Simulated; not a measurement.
# Li₂PdH₂: electron bands

A single layer of Li₂PdH₂ with an oblique cell, 3.4 Å from its lowest to its highest nuclei, a = 3.092 Å and b = 4.368 Å in the plane at 44.9°. These bands were calculated with the PBE functional (a plane-wave cutoff of 420 eV and 12 × 12 × 1 k-points). Dots are the computed points. Zero is the Fermi level.

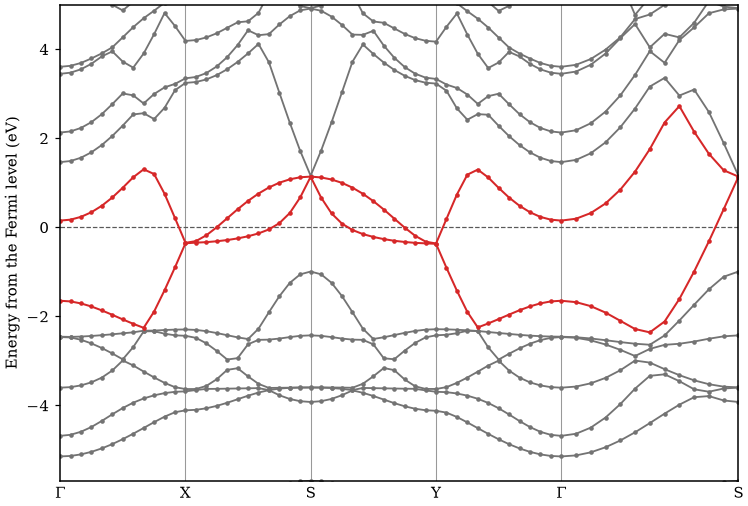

There is no gap: two bands pass through the Fermi level on the path. The lowest of them runs from −2.36 eV between Γ and S (about 50 % of the way from Γ) to 1.13 eV at S. Another, higher up, runs from −0.37 eV at Y to 2.72 eV between S and Γ (about 33 % of the way from S). Spin–orbit coupling isn't included.

The run (SCF and bands, PBE, Li2H2Pd, 5 atoms, k-mesh 12×12×1, cutoff 420 eV) took 2.8 s on 4 threads of Intel Xeon Platinum 8488C (Sapphire Rapids), shared host.
